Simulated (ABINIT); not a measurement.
Related calculations, starting from SnS2 (P-3m1).

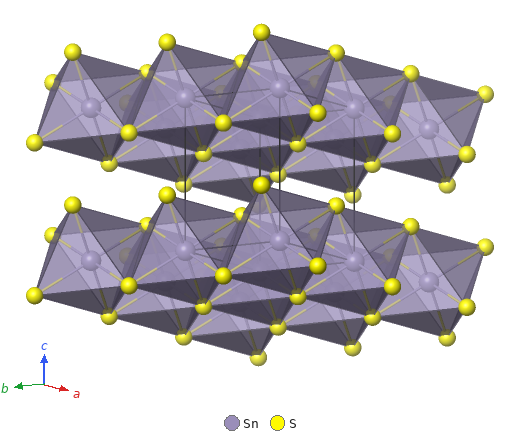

The structure (tin purple, sulfur yellow). 2×2×1 cells are drawn. Some periodic images of atoms are drawn too.

```xyz
3
Lattice="3.6456 0.0000 0.0000 -1.8228 3.1572 0.0000 0.0000 0.0000 5.8934" Properties=species:S:1:pos:R:3 pbc="T T T"
Sn    0.0000    0.0000    0.0000
S     0.0000    2.1048    1.4870
S     1.8228    1.0524    4.4064
```

 The runs that relaxed it are not among those shown.

Binding of the lowest exciton below the direct gap on several meshes. The term is the screened Coulomb energy of one cell of the mesh. Program: ABINIT 10.8.3.

| run | mesh cell's Coulomb term (eV) | binding (eV) |
| --- | --- | --- |
| 12×12×8 | 0.121 | 0.155 |
| 12×12×6 | 0.1332 | 0.178 |
| 6×6×4 | 0.242 | 0.260 |
| 3×3×2 | 0.484 | 0.354 |

Fit the values against the mesh cell's Coulomb term by a straight line and predict the withheld run, 9×9×6 (mesh cell's Coulomb term = 0.1613). How good is the prediction?

Least squares: the means are x = 0.245 and y = 0.237 eV; Σ(x − x̄)(y − ȳ) = 0.0445 and Σ(x − x̄)² = 0.08501, so the slope is 0.5235.

binding: 0.108 +0.5235 x eV, with an r.m.s. residual of 0.016 eV. It predicts 0.193 eV; the run gave 0.215 eV, a miss of +0.022 eV, 11 % of the range of the series. The form holds roughly.

With all rows in place the slope between neighbours lies between +0.3866 and +1.913, so the series is no line and its intercept is not to be trusted; the two rows nearest to it give -0.076 eV.

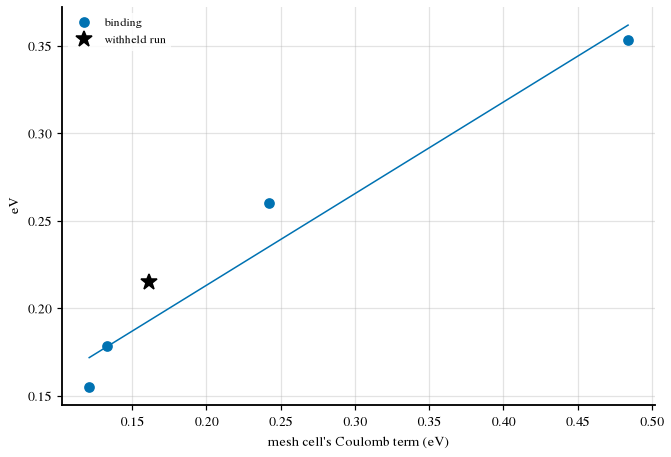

The fit and the withheld run.

The binding follows the mesh's own term while the mesh is too coarse to resolve the exciton, and levels off only beyond that, so no converged binding can be read from this line.

Limits: not at the basis limit; no spin-orbit coupling; coarse k mesh.

Wall times in the study that this comes from, which may hold more runs than are used here (ABINIT, PBE, SnS2, 3 atoms, cutoff 38 Ha), all on 8 MPI ranks of Arm Neoverse V2, shared host:

| run | k-mesh | bands | empty bands | screening cutoff | wall time |
| --- | --- | --- | --- | --- | --- |
| SCF | 6×6×4 | – | – | – | 12 s |
| states at fixed density | 3×3×2 | 179 | – | – | 70 s |
| BSE | 3×3×2 | 18 | 1 | 3 Ha | 2.4 s |
| states at fixed density | 6×6×4 | 29 | – | – | 8.4 s |
| BSE | 6×6×4 | 18 | 1 | 3 Ha | 4.6 s |
| states at fixed density | 9×9×6 | 29 | – | – | 19 s |
| BSE | 9×9×6 | 18 | 1 | 3 Ha | 17 s |
| states at fixed density | 12×12×6 | 29 | – | – | 29 s |
| BSE | 12×12×6 | 18 | 1 | 3 Ha | 47 s |
| states at fixed density | 12×12×8 | 29 | – | – | 37 s |
| BSE | 12×12×8 | 18 | 1 | 3 Ha | 88 s |

Each time is that of one step. Some steps read the files of earlier runs, which need not all be listed here.

[Paths, hosts, dates, memory and timing lines, banners, echoed tables and standing remarks are left out of the program output.]

[Logs are printed without paths, hosts, clocks, repeated set-up lines and the standing remarks that a program may print on its own settings, such as how far it seeks lower states.]

[Runs of the session that timed out or met a known fault of the program may be left out.]

[Hosts, paths, dates, database ids (printed as entryN), source tags and the programs' standing remarks are cut or masked in the printed files.]

[G0W0 gaps are taken among the corrected bands and points alone; a level outside them can change the order at an edge.]

[Where the unnamed code stands beside ABINIT at settings called matched, ABINIT's density can come from a denser mesh and the files from another edition; pairs whose starting gaps differed by over 0.03 eV were left out, so agreement reads better than it is.]
